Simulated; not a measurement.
**RbBi: energies, forces and stress near the listed structure**

Aim: see how energy, forces, stress and gap of RbBi answer to moves of single atoms, further strains and shifts, swapped elements, distortions that keep the symmetry. Nothing is relaxed unless a step says so.

Program: an electronic-structure code. Level of theory: DFT PBEsol, scalar-relativistic, plane waves, PAW. These are calculated values, not measurements.

## (1) The starting structure

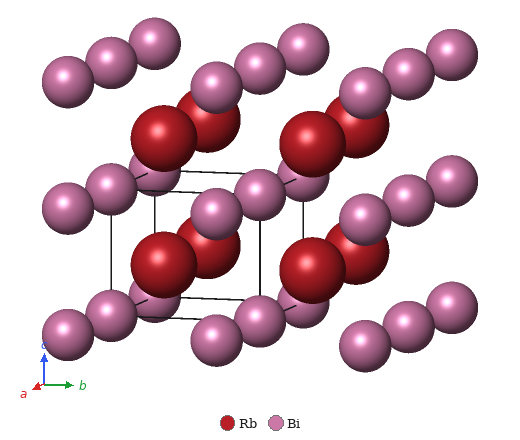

Start, viewed slightly off an axis; rubidium red, bismuth pink. 2×2×2 cells are drawn. Atoms on the faces are drawn again on the opposite ones.

Structure file:

```xyz
2
Lattice="4.6853 0.0000 0.0000 0.0000 4.6853 0.0000 0.0000 0.0000 3.8589" Properties=species:S:1:pos:R:3 pbc="T T T"
Rb    2.3426    2.3426    1.9294
Bi    0.0000    0.0000    0.0000
```

The structure comes from the Materials Project (structure only).

## (2) One element swapped, cell strained: Rb → Cs, first probe

Against the listed cell: Cs takes all sites of Rb, and lengths are scaled by 1.039 as a first guess of the size; strain xx, yy, zz, yz, xz, xy = -2.6, -2.6, -1.1, +0.0, +0.0, +0.0 %.

input.yaml reads:

```yaml
crystal:
  lattice:
    - [4.7435767836, 0.0, 0.0]
    - [0.0, 4.7435767836, 0.0]
    - [0.0, 0.0, 3.9670551655]
  atoms:
    - { symbol: Cs, position: [0.5, 0.5, 0.5] }
    - { symbol: Bi, position: [0.0, 0.0, 0.0] }
basis:
  ecutwfc: 420
kpoints:
  mp_grid: { grid: [4, 4, 4] }
hamiltonian:
  xc: pbesol
scf:
  occupations: { method: gaussian, width: 0.1 }
output:
  forces: true
  stress: true
  eigenvalues: true
```

Run with:

```
$ dft run input.yaml --threads 1 --pin off --max-ram 1331MiB --backend cpu --events-out ev --progress --plain --runs-dir out
```

The program printed, shortened:

```text
Warning: RAYON_NUM_THREADS=1 ignored (pool sized by the plan → 1); use --threads N
[...]
Pseudopotentials: kind: paw
Pseudopotential: Cs, paw, valence charge 9, recommended cutoff 420 eV (normal), Cs.paw
Pseudopotential: Bi, paw, valence charge 15, recommended cutoff 420 eV (normal), Bi.paw
Functional definition: PBEsol
[...]
Crystal: 2 atoms, lattice volume = 89.265 Å³
Basis set: ecut = 420 eV, 1725 PW (Γ), exchange–correlation on 64×64×54 points (8 copies of the dense FFT grid, shifted against one another)
Bands: 16, of which v1, the nominal top of the filled ones, is band 12 counted from 1 (11 counted from 0)
Symmetry: 16 space group operations
Space group: P4/mmm (ITA 123), of the structure as read, at distance tolerance 4.5e-5 Å
k-points: 18 of 64
[...]
SCF iter   1: F=—  HF=-17827.790015 eV  |F-HF|=—  |Δ(HF+E_count)|=         —  Δρ=1.75e-3  dr2=4.19e-3  ethr=1.77e-3  ⟨swp⟩=5.9  Hψ=1569  notcnv=0
[...]
SCF iter   7: F=-17827.788975 eV  HF=-17827.788975 eV  |F-HF|=2.40e-8  |Δ(HF+E_count)|=   1.53e-7  Δρ=4.41e-6  dr2=3.44e-8  ethr=4.17e-10  ⟨swp⟩=6.3  Hψ=1343  notcnv=0
[...]
SCF converged after 7 iterations
Free energy (F): -17827.788975 eV
[...]
E sigma→0 (E₀):  -17827.781476 eV
Entropy (-TS):   -0.014998 eV (-7.499 meV/atom)
Fermi energy:    6.349703 eV
[...]
--- Forces (eV/Å), atoms counted from 1 ---
  atom   1  Cs     0.00000000    -0.00000000     0.00000000
  atom   2  Bi    -0.00000000     0.00000000     0.00000000
[...]
--- Stress (GPa, compression-positive) ---
       -0.798640       0.000000       0.000000
        0.000000      -0.798640       0.000000
        0.000000       0.000000      -0.550435
  P = ⅓ Tr σ = -0.7159 GPa (-7.159 kbar)
--- Band table (eV; the first three rows and the last of 18) ---
  k-point 0: bands = ["-15.6230", "-15.6211", "-15.6112", "-15.6081", "-15.6081", "-15.2123", "-3.7539", "-1.9997", "-1.9997", "-1.5758", "6.8930", "6.8930", "8.4996", "8.5740", "8.8476", "9.7717"]
[...]
```

It took 4.7 s on 1 thread of an x86-64 CPU, shared host; peak memory 0.36 GiB.

## (3) Substitution of an element, cell strained: Rb → Cs

input.yaml, as its differences from that of step 2:

```diff
@@ -11,3 +11,3 @@
 kpoints:
-  mp_grid: { grid: [4, 4, 4] }
+  mp_grid: { grid: [10, 10, 10] }
 hamiltonian:
@@ -20 +20,2 @@
   eigenvalues: true
+  populations: true
```

Run with:

```
$ dft run input.yaml --threads 1 --pin off --max-ram 1331MiB --backend cpu --events-out ev --progress --plain --runs-dir out
```

The program printed, shortened:

```text
Warning: RAYON_NUM_THREADS=1 ignored (pool sized by the plan → 1); use --threads N
[...]
[... 4 set-up lines as earlier in the session ...]
[...]
Crystal: 2 atoms, lattice volume = 89.265 Å³
Basis set: ecut = 420 eV, 1725 PW (Γ), exchange–correlation on 64×64×54 points (8 copies of the dense FFT grid, shifted against one another)
Bands: 16, of which v1, the nominal top of the filled ones, is band 12 counted from 1 (11 counted from 0)
[... 2 set-up lines as earlier in the session ...]
k-points: 126 of 1000
[...]
SCF iter   1: F=—  HF=-17827.835171 eV  |F-HF|=—  |Δ(HF+E_count)|=         —  Δρ=2.75e-3  dr2=1.36e-2  ethr=1.77e-3  ⟨swp⟩=5.8  Hψ=11088  notcnv=0
[...]
SCF converged after 7 iterations
Free energy (F): -17827.829557 eV
[...]
E sigma→0 (E₀):  -17827.824675 eV
Entropy (-TS):   -0.009764 eV (-4.882 meV/atom)
Fermi energy:    6.450261 eV
[...]
--- Forces (eV/Å), atoms counted from 1 ---
  atom   1  Cs     0.00000000     0.00000000     0.00000000
  atom   2  Bi     0.00000000     0.00000000     0.00000000
[...]
--- Stress (GPa, compression-positive) ---
        0.157724       0.000000       0.000000
        0.000000       0.157724       0.000000
        0.000000       0.000000      -2.494958
  P = ⅓ Tr σ = -0.7265 GPa (-7.265 kbar)
--- Band table (eV; the first three rows and the last of 126) ---
  k-point 0: bands = ["-15.6799", "-15.6394", "-15.6394", "-15.5738", "-15.5626", "-15.1932", "-3.7646", "-1.9873", "-1.9873", "-1.5483", "6.9127", "6.9127", "8.4306", "8.5932", "8.8944", "9.7507"]
[...]
--- Löwdin populations: 2 sites ---
  site symbol       q [e]
     0     Cs      8.3050
     1     Bi     15.5715
  spilling = 0.005147 (of n_electrons = 24.000000)
```

It took 28 s on 1 thread of an x86-64 CPU, shared host; peak memory 0.47 GiB.

Per atom:

```
atom  Löwdin electrons
 Cs1              8.30
 Bi2             15.57
```

## (4) One atom moved

Against the listed cell: atom 2 (Bi) moved by 0.23 Å.

input.yaml reads:

```yaml
crystal:
  lattice:
    - [4.685266, 0.0, 0.0]
    - [0.0, 4.685266, 0.0]
    - [0.0, 0.0, 3.858881]
  atoms:
    - { symbol: Rb, position: [0.5, 0.5, 0.5] }
    - { symbol: Bi, position: [0.0272257754, 0.0361708385, -0.0194512347] }
basis:
  ecutwfc: 420
kpoints:
  mp_grid: { grid: [8, 8, 10] }
hamiltonian:
  xc: pbesol
scf:
  occupations: { method: gaussian, width: 0.1 }
output:
  forces: true
  stress: true
  eigenvalues: true
```

Run with:

```
$ dft run input.yaml --threads 1 --pin off --max-ram 1331MiB --backend cpu --events-out ev --progress --plain --runs-dir out
```

The program printed, shortened:

```text
Warning: RAYON_NUM_THREADS=1 ignored (pool sized by the plan → 1); use --threads N
[...]
[... 1 set-up line as earlier in the session ...]
Pseudopotential: Rb, paw, valence charge 9, recommended cutoff 420 eV (normal), Rb.paw
[... 2 set-up lines as earlier in the session ...]
[...]
Crystal: 2 atoms, lattice volume = 84.709 Å³
Basis set: ecut = 420 eV, 1637 PW (Γ), exchange–correlation on 64×64×54 points (8 copies of the dense FFT grid, shifted against one another)
Bands: 16, of which v1, the nominal top of the filled ones, is band 12 counted from 1 (11 counted from 0)
Symmetry: 1 space group operations
Space group: P1 (ITA 1), of the structure as read, at distance tolerance 4.4e-5 Å
k-points: 324 of 640 (time reversal used)
[...]
SCF iter   1: F=—  HF=-15459.058760 eV  |F-HF|=—  |Δ(HF+E_count)|=         —  Δρ=3.12e-3  dr2=1.62e-2  ethr=1.77e-3  ⟨swp⟩=6.5  Hψ=29985  notcnv=0
[...]
SCF iter   8: F=-15459.052138 eV  HF=-15459.052138 eV  |F-HF|=1.75e-9  |Δ(HF+E_count)|=   1.14e-7  Δρ=2.44e-6  dr2=1.03e-8  ethr=4.17e-10  ⟨swp⟩=7.5  Hψ=26642  notcnv=0
[...]
SCF converged after 8 iterations
Free energy (F): -15459.052138 eV
[...]
E sigma→0 (E₀):  -15459.048327 eV
Entropy (-TS):   -0.007622 eV (-3.811 meV/atom)
Fermi energy:    5.784361 eV
[...]
--- Forces (eV/Å), atoms counted from 1 ---
  atom   1  Rb     0.19898187     0.25951714    -0.07799422
  atom   2  Bi    -0.19898175    -0.25951519     0.07800030
[...]
--- Stress (GPa, compression-positive) ---
       -0.536274       0.210724      -0.067183
        0.210724      -0.617700      -0.087092
       -0.067183      -0.087092      -3.085489
  P = ⅓ Tr σ = -1.4132 GPa (-14.132 kbar)
--- Band table (eV; the first three rows and the last of 324) ---
  k-point 0: bands = ["-21.1106", "-16.4252", "-16.3752", "-16.3708", "-16.3051", "-16.2944", "-5.2598", "-5.2171", "-5.0271", "-4.5640", "5.9785", "6.0280", "7.8658", "7.9996", "8.5414", "9.7375"]
[...]
```

Run time: 77 s. Hardware: 1 thread of an x86-64 CPU, shared host; peak memory 0.72 GiB.

## (5) A distortion of lower symmetry

The change: strain xx, yy, zz, yz, xz, xy = -4.9, +6.1, -0.9, +0.0, +0.0, +0.0 %; atoms moved by 0.06 Å root mean square, at most 0.06 Å.

input.yaml reads:

```yaml
crystal:
  lattice:
    - [4.4546103548, 0.0, 0.0]
    - [0.0, 4.9700364675, 0.0]
    - [0.0, 0.0, 3.8233021172]
  atoms:
    - { symbol: Rb, position: [0.5, 0.5128061032, 0.5] }
    - { symbol: Bi, position: [0.0, -0.0128061032, 0.0] }
basis:
  ecutwfc: 420
kpoints:
  mp_grid: { grid: [8, 8, 10] }
hamiltonian:
  xc: pbesol
scf:
  occupations: { method: gaussian, width: 0.1 }
output:
  forces: true
  stress: true
  eigenvalues: true
```

Run with:

```
$ dft run input.yaml --threads 1 --pin off --max-ram 1331MiB --backend cpu --events-out ev --progress --plain --runs-dir out
```

The program printed, shortened:

```text
Warning: RAYON_NUM_THREADS=1 ignored (pool sized by the plan → 1); use --threads N
[...]
[... 4 set-up lines as earlier in the session ...]
[...]
Crystal: 2 atoms, lattice volume = 84.646 Å³
Basis set: ecut = 420 eV, 1655 PW (Γ), exchange–correlation on 60×72×54 points (8 copies of the dense FFT grid, shifted against one another)
Bands: 16, of which v1, the nominal top of the filled ones, is band 12 counted from 1 (11 counted from 0)
Symmetry: 4 space group operations
Space group: Pmm2 (ITA 25), of the structure as read, at distance tolerance 4.4e-5 Å
k-points: 150 of 640 (time reversal used)
[...]
SCF iter   1: F=—  HF=-15459.123284 eV  |F-HF|=—  |Δ(HF+E_count)|=         —  Δρ=2.81e-3  dr2=1.18e-2  ethr=1.77e-3  ⟨swp⟩=6.6  Hψ=13854  notcnv=0
[...]
SCF iter   7: F=-15459.118912 eV  HF=-15459.118912 eV  |F-HF|=5.89e-9  |Δ(HF+E_count)|=   1.85e-7  Δρ=6.31e-6  dr2=6.99e-8  ethr=4.17e-10  ⟨swp⟩=5.2  Hψ=13774  notcnv=0
[...]
SCF converged after 7 iterations
Free energy (F): -15459.118912 eV
[...]
E sigma→0 (E₀):  -15459.113768 eV
Entropy (-TS):   -0.010287 eV (-5.144 meV/atom)
Fermi energy:    5.765729 eV
[...]
--- Forces (eV/Å), atoms counted from 1 ---
  atom   1  Rb     0.00000000    -0.20762000     0.00000000
  atom   2  Bi     0.00000000     0.20762832     0.00000000
[...]
--- Stress (GPa, compression-positive) ---
       -1.861849       0.000000       0.000000
        0.000000       0.211588       0.000000
        0.000000       0.000000      -3.224037
  P = ⅓ Tr σ = -1.6248 GPa (-16.248 kbar)
--- Band table (eV; the first three rows and the last of 150) ---
  k-point 0: bands = ["-21.1284", "-16.4024", "-16.3665", "-16.3030", "-16.2652", "-16.2467", "-5.2795", "-5.1985", "-5.0217", "-4.5776", "5.6898", "6.3816", "7.7325", "8.1174", "8.6641", "9.8061"]
[...]
```

Wall time 36 s (1 thread of an x86-64 CPU, shared host); peak memory 0.52 GiB.

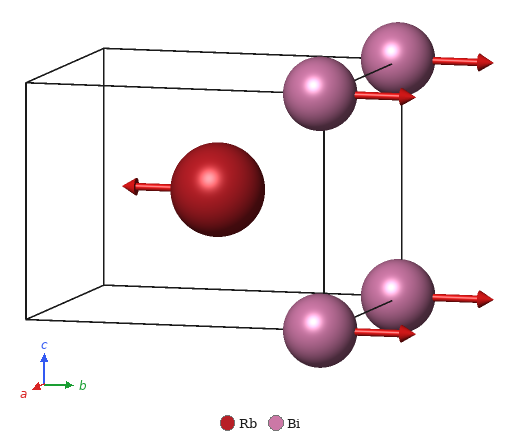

The distorted cell with the forces as red arrows; the longest stands for 0.21 eV/Å.

## (6) A distortion of lower symmetry

The change: strain xx, yy, zz, yz, xz, xy = -3.8, -0.7, -2.2, -2.0, +0.0, +0.0 %; atoms moved by 0.15 Å root mean square, at most 0.15 Å.

input.yaml reads:

```yaml
crystal:
  lattice:
    - [4.5088657351, 0.0, 0.0]
    - [0.0, 4.6504544736, -0.09370532]
    - [0.0, -0.07717762, 3.7754519928]
  atoms:
    - { symbol: Rb, position: [0.467984742, 0.5, 0.5] }
    - { symbol: Bi, position: [0.032015258, 0.0, 0.0] }
basis:
  ecutwfc: 420
kpoints:
  mp_grid: { grid: [8, 8, 10] }
hamiltonian:
  xc: pbesol
scf:
  occupations: { method: gaussian, width: 0.1 }
output:
  forces: true
  stress: true
  eigenvalues: true
  populations: true
```

Run with:

```
$ dft run input.yaml --threads 1 --pin off --max-ram 1331MiB --backend cpu --events-out ev --progress --plain --runs-dir out
```

The program printed, shortened:

```text
Warning: RAYON_NUM_THREADS=1 ignored (pool sized by the plan → 1); use --threads N
[...]
[... 4 set-up lines as earlier in the session ...]
[...]
Crystal: 2 atoms, lattice volume = 79.132 Å³
Basis set: ecut = 420 eV, 1547 PW (Γ), exchange–correlation on 64×64×54 points (8 copies of the dense FFT grid, shifted against one another)
Bands: 16, of which v1, the nominal top of the filled ones, is band 12 counted from 1 (11 counted from 0)
Symmetry: 2 space group operations
Space group: P2 (ITA 3), of the structure as read, at distance tolerance 4.3e-5 Å
k-points: 210 of 640 (time reversal used)
[...]
SCF converged after 8 iterations
Free energy (F): -15459.048833 eV
[...]
E sigma→0 (E₀):  -15459.045199 eV
Entropy (-TS):   -0.007267 eV (-3.634 meV/atom)
Fermi energy:    6.451542 eV
[...]
--- Forces (eV/Å), atoms counted from 1 ---
  atom   1  Rb     0.51933794     0.00000000     0.00000000
  atom   2  Bi    -0.51933381     0.00000000     0.00000000
[...]
--- Stress (GPa, compression-positive) ---
        0.033645       0.000000       0.000000
        0.000000       1.408918       0.774174
        0.000000       0.774174      -2.142697
  P = ⅓ Tr σ = -0.2334 GPa (-2.334 kbar)
--- Band table (eV; the first three rows and the last of 210) ---
  k-point 0: bands = ["-20.4013", "-15.7637", "-15.7108", "-15.6933", "-15.6383", "-15.6263", "-4.5894", "-4.5504", "-4.2800", "-3.9742", "6.6680", "6.7497", "8.7487", "8.8443", "9.2766", "10.4509"]
[...]
--- Löwdin populations: 2 sites ---
  site symbol       q [e]
     0     Rb      8.3364
     1     Bi     15.5778
  spilling = 0.003576 (of n_electrons = 24.000000)
```

It took 64 s on 1 thread of an x86-64 CPU, shared host; peak memory 0.57 GiB.

Per atom:

```
atom  Löwdin electrons
 Rb1              8.34
 Bi2             15.58
```

## (7) A distortion that keeps the symmetry

What differs from the listed cell: strain xx, yy, zz, yz, xz, xy = -3.1, -3.1, +5.9, +0.0, +0.0, +0.0 %.

input.yaml reads:

```yaml
crystal:
  lattice:
    - [4.5396479327, 0.0, 0.0]
    - [0.0, 4.5396479327, 0.0]
    - [0.0, 0.0, 4.0862462685]
  atoms:
    - { symbol: Rb, position: [0.5, 0.5, 0.5] }
    - { symbol: Bi, position: [0.0, 0.0, 0.0] }
basis:
  ecutwfc: 420
kpoints:
  mp_grid: { grid: [10, 10, 12] }
hamiltonian:
  xc: pbesol
scf:
  occupations: { method: gaussian, width: 0.1 }
output:
  forces: true
  stress: true
  eigenvalues: true
```

Run with:

```
$ dft run input.yaml --threads 1 --pin off --max-ram 1331MiB --backend cpu --events-out ev --progress --plain --runs-dir out
```

The program printed, shortened:

```text
Warning: RAYON_NUM_THREADS=1 ignored (pool sized by the plan → 1); use --threads N
[...]
[... 4 set-up lines as earlier in the session ...]
[...]
Crystal: 2 atoms, lattice volume = 84.211 Å³
Basis set: ecut = 420 eV, 1669 PW (Γ), exchange–correlation on 64×64×60 points (8 copies of the dense FFT grid, shifted against one another)
Bands: 16, of which v1, the nominal top of the filled ones, is band 12 counted from 1 (11 counted from 0)
[... 1 set-up line as earlier in the session ...]
Space group: P4/mmm (ITA 123), of the structure as read, at distance tolerance 4.4e-5 Å
k-points: 147 of 1200
[...]
SCF iter   1: F=—  HF=-15459.056464 eV  |F-HF|=—  |Δ(HF+E_count)|=         —  Δρ=1.78e-3  dr2=4.53e-3  ethr=1.77e-3  ⟨swp⟩=6.6  Hψ=13623  notcnv=0
[...]
SCF iter   7: F=-15459.054689 eV  HF=-15459.054689 eV  |F-HF|=1.29e-8  |Δ(HF+E_count)|=   3.59e-9  Δρ=5.04e-6  dr2=3.95e-8  ethr=4.17e-10  ⟨swp⟩=6.6  Hψ=11835  notcnv=0
[...]
SCF converged after 7 iterations
Free energy (F): -15459.054689 eV
[...]
E sigma→0 (E₀):  -15459.051200 eV
Entropy (-TS):   -0.006978 eV (-3.489 meV/atom)
Fermi energy:    5.861376 eV
[...]
--- Forces (eV/Å), atoms counted from 1 ---
  atom   1  Rb    -0.00000000     0.00000000     0.00000000
  atom   2  Bi    -0.00000000     0.00000000     0.00000000
[...]
--- Stress (GPa, compression-positive) ---
       -1.025162       0.000000       0.000000
        0.000000      -1.025162       0.000000
        0.000000       0.000000      -2.110258
  P = ⅓ Tr σ = -1.3869 GPa (-13.869 kbar)
--- Band table (eV; the first three rows and the last of 147) ---
  k-point 0: bands = ["-20.9814", "-16.3552", "-16.3363", "-16.3363", "-16.3037", "-16.2953", "-5.0860", "-5.0860", "-4.9870", "-4.5014", "6.3444", "6.3444", "7.3304", "8.1711", "8.6706", "9.3311"]
[...]
```

It took 22 s on 1 thread of an x86-64 CPU, shared host; peak memory 0.47 GiB.

## (8) A change within the space group

The change: strain xx, yy, zz, yz, xz, xy = +3.4, +3.4, +0.4, +0.0, +0.0, +0.0 %.

input.yaml, as its differences from that of step 7:

```diff
@@ -2,5 +2,5 @@
   lattice:
-    - [4.5396479327, 0.0, 0.0]
-    - [0.0, 4.5396479327, 0.0]
-    - [0.0, 0.0, 4.0862462685]
+    - [4.844705602, 0.0, 0.0]
+    - [0.0, 4.844705602, 0.0]
+    - [0.0, 0.0, 3.8744322904]
   atoms:
```

Run with:

```
$ dft run input.yaml --threads 1 --pin off --max-ram 1331MiB --backend cpu --events-out ev --progress --plain --runs-dir out
```

The program printed, shortened:

```text
Warning: RAYON_NUM_THREADS=1 ignored (pool sized by the plan → 1); use --threads N
[...]
[... 4 set-up lines as earlier in the session ...]
[...]
Crystal: 2 atoms, lattice volume = 90.937 Å³
Basis set: ecut = 420 eV, 1785 PW (Γ), exchange–correlation on 72×72×54 points (8 copies of the dense FFT grid, shifted against one another)
Bands: 16, of which v1, the nominal top of the filled ones, is band 12 counted from 1 (11 counted from 0)
[... 2 set-up lines as earlier in the session ...]
k-points: 147 of 1200
[...]
SCF iter   1: F=—  HF=-15459.029939 eV  |F-HF|=—  |Δ(HF+E_count)|=         —  Δρ=1.12e-3  dr2=1.05e-3  ethr=1.77e-3  ⟨swp⟩=6.7  Hψ=13530  notcnv=0
[...]
SCF iter   7: F=-15459.030122 eV  HF=-15459.030122 eV  |F-HF|=5.08e-9  |Δ(HF+E_count)|=   3.71e-8  Δρ=2.33e-6  dr2=7.50e-9  ethr=4.17e-10  ⟨swp⟩=6.6  Hψ=11627  notcnv=0
[...]
SCF converged after 7 iterations
Free energy (F): -15459.030122 eV
[...]
E sigma→0 (E₀):  -15459.024294 eV
Entropy (-TS):   -0.011656 eV (-5.828 meV/atom)
Fermi energy:    5.045696 eV
[...]
--- Forces (eV/Å), atoms counted from 1 ---
  atom   1  Rb    -0.00000000     0.00000000     0.00000000
  atom   2  Bi     0.00000000     0.00000000     0.00000000
[...]
--- Stress (GPa, compression-positive) ---
       -1.829324       0.000000      -0.000000
        0.000000      -1.829324       0.000000
       -0.000000       0.000000      -3.094049
  P = ⅓ Tr σ = -2.2509 GPa (-22.509 kbar)
--- Band table (eV; the first three rows and the last of 147) ---
  k-point 0: bands = ["-21.8738", "-16.9826", "-16.9513", "-16.9513", "-16.9406", "-16.9304", "-5.9645", "-5.9645", "-5.7971", "-5.1070", "5.2519", "5.2519", "6.9485", "7.4593", "7.8279", "9.1740"]
[...]
```

It took 25 s on 1 thread of an x86-64 CPU, shared host; peak memory 0.49 GiB.

## (9) All points side by side

| step | case | energy (meV/atom) | pressure (GPa) | largest force (eV/Å) | gap on the mesh (eV) |
| --- | --- | --- | --- | --- | --- |
| 3 | substitution of an element, cell strained: Rb → Cs | n/a | -0.7 | 0.00 | 0.00 |
| 4 | one atom moved | +0.0 | -1.4 | 0.34 | 0.00 |
| 5 | a distortion of lower symmetry | -32.7 | -1.6 | 0.21 | 0.00 |
| 6 | a distortion of lower symmetry | +1.6 | -0.2 | 0.52 | 0.00 |
| 7 | a distortion that keeps the symmetry | -1.4* | -1.4 | 0.00 | 0.00 |
| 8 | a change within the space group | +12.0* | -2.3 | 0.00 | 0.00 |

Energies are counted from step 4, with the smearing taken to zero; a star marks another k mesh, which can shift energies by itself, so starred rows don't rank against the others. Other atoms or functionals have another zero of energy (n/a). A gap of 0.00 means none on the mesh at this level.

In words: Among the distorted cells of the listed formula and level the largest force, 0.52 eV/Å, comes in step 6, shared by 2 atoms. The pressure is -0.2 GPa in the smallest cell and -2.3 GPa in the largest; between them shape and moved atoms count too. The distorted cells of the listed formula and level show no gap on the mesh. Spin-orbit coupling is left out for Bi.
